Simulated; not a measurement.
Consider In2Se3 (layers cut from the bulk crystal).

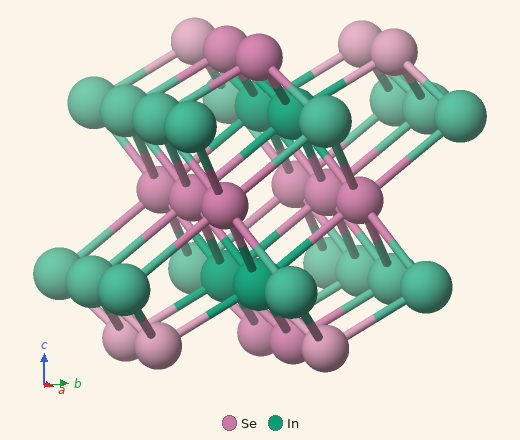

The structure (selenium pink, indium teal). 2×1×1 cells are drawn. Some periodic images of atoms are drawn too.

The cell holds 5 atoms: 3 Se and 2 In. Its edges and angles: a = 3.964 Å, b = 3.965 Å, c = 36.100 Å, α = 90.0°, β = 90.0°, γ = 120.0°. It derives from In2Se3. Vacuum lies along c.

```xyz
5
Lattice="3.9643 0.0008 0.0000 -1.9830 3.4330 0.0000 0.0000 0.0000 36.1000" Properties=species:S:1:pos:R:3
Se    0.0045    2.2978   14.8330
In    1.9869    1.1538   16.1879
Se    0.0053    0.0091   18.0500
In    0.0050    2.2983   19.9121
Se    1.9874    1.1542   21.2670
```

The structure was relaxed with PBE-D3(BJ). At the settings of the band run the largest force is still 0.10 eV/Å. The runs that relaxed it are not among those shown. PAW set soft_2, made with PBE.

Gaps computed with an electronic-structure code without a self-energy: PBE 0.46 eV.

Question: What gap should G0W0 on PBE give (6×6×1 mesh, 798 empty bands, screening to 80 eV, default PAW files)?

About 1.03 eV: on its mesh the run moves the gap from 0.47 eV by +0.57 eV. Bands and cutoff are finite, so the gap is not at the basis limit. The miss can reach some tenths of an eV and take either sign; the mesh is an error of its own. The mesh in the plane is coarse for a sheet; gap and any exciton binding can still move on denser ones. The many-body steps are scalar-relativistic: spin-orbit coupling is not in them.

Run times and hardware (PBE, In2Se3, 5 atoms, k-mesh 6×6×1, cutoff 420 eV), all on 1 × NVIDIA H100 80GB HBM3 (shared by up to 6 runs) with 3 threads of AMD EPYC 7R13 (Zen 3), shared host:

| run | empty bands | screening cutoff | frequencies | wall time |
| --- | --- | --- | --- | --- |
| SCF and bands | – | – | – | 14 s |
| G0W0 | 798 | 80 eV | contour deformation | 4.3 min |

[Paths, hosts, dates, memory and timing lines, banners, echoed tables and standing remarks are left out of the program output.]

[Logs are printed without paths, hosts, clocks, repeated set-up lines and the standing remarks that a program may print on its own settings, such as how far it seeks lower states.]

[Runs of the session that timed out or met a known fault of the program may be left out.]

[Cells called generated may have been cut or substituted from an entry of the Crystallography Open Database or the Materials Project.]

[Hosts, paths, dates, database ids (printed as entryN), source tags and the programs' standing remarks are cut or masked in the printed files.]
